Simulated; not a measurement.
# Band structure of GaSe

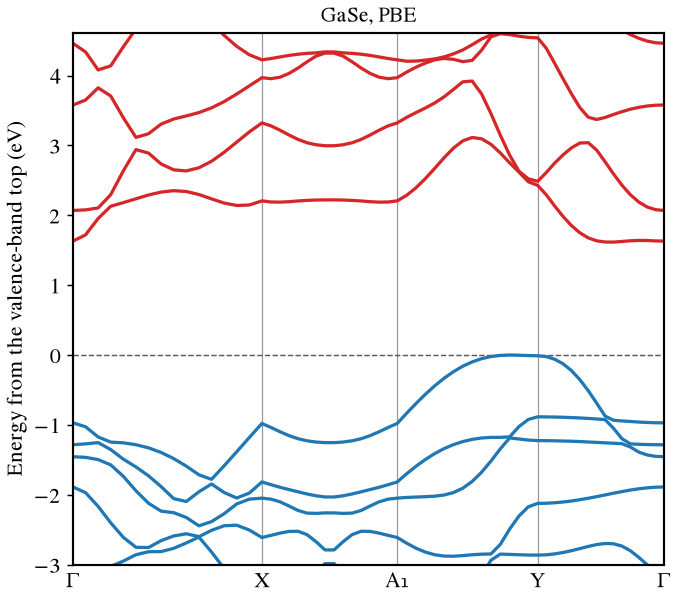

A single layer of GaSe with an oblique cell, 3.2 Å from its lowest to its highest nuclei; a = 5.344 Å in the plane. The bands below were calculated with the PBE functional (a plane-wave cutoff of 420 eV and 8 × 8 × 1 k-points). Zero is the top of the valence band.

Along this path the valence-band top lies between Y and A₁ (about 20 % of the way from Y) and the conduction-band bottom between Γ and Y (about 40 % of the way from Γ). That makes an indirect gap of 1.62 eV. Vertical transitions start at 2.08 eV, between Y and Γ (about 27 % of the way from Y). Gaps from PBE tend to fall short of measured ones, often by a third or more. Spin–orbit coupling isn't included.

| point | highest filled (eV) | lowest empty (eV) | difference (eV) |
| --- | --- | --- | --- |
| Γ | −0.97 | 1.63 | 2.60 |
| X | −0.98 | 2.21 | 3.19 |
| A₁ | −0.98 | 2.21 | 3.19 |
| Y | −0.01 | 2.43 | 2.44 |

The run (SCF and bands, PBE, GaSe, 4 atoms, k-mesh 8×8×1, cutoff 420 eV) took 9.3 s on 4 threads of Intel Xeon Platinum 8488C (Sapphire Rapids), shared host.
